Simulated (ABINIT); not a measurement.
# Bands of Be₂C along high-symmetry lines

Be₂C, cubic, space group Fm3̄m (No. 225), with a = 4.330 Å. These bands were computed with PBE in ABINIT (a plane-wave cutoff of 1034 eV). Dots are the computed points. Zero is the top of the valence band.

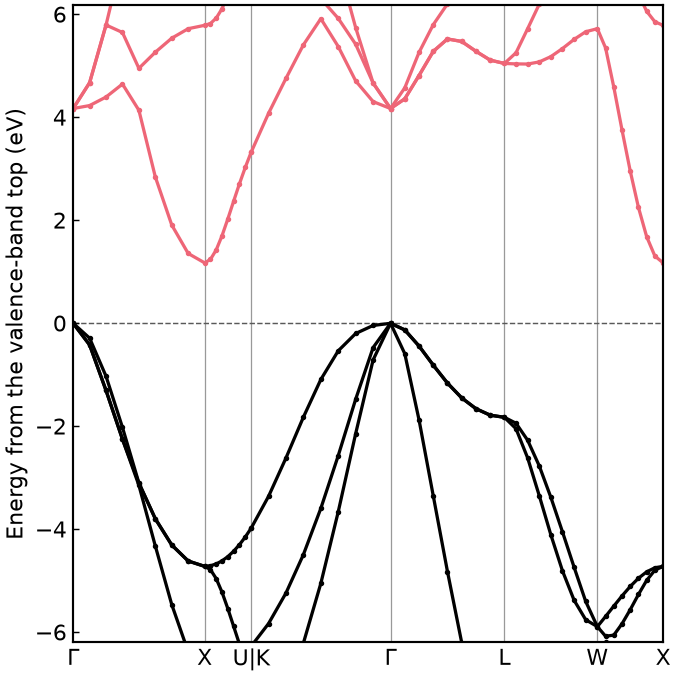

On the lines shown, the highest filled state is at Γ, the lowest empty one at X. That makes an indirect gap of 1.17 eV. Vertical transitions start at 4.17 eV, at Γ. Gaps from PBE tend to fall short of measured ones, often by a third or more.

Measured cost of this study's runs, whether or not they are used above (ABINIT, PBE, Be2C, 3 atoms, cutoff 38 Ha), all on 1 thread of Arm Neoverse V2, shared host:

| run | k-mesh | wall time |
| --- | --- | --- |
| SCF | 8×8×8 | 12 s |
| bands | – | 10 s |

Each time is that of one step. Some steps read the files of earlier runs, which need not all be listed here.
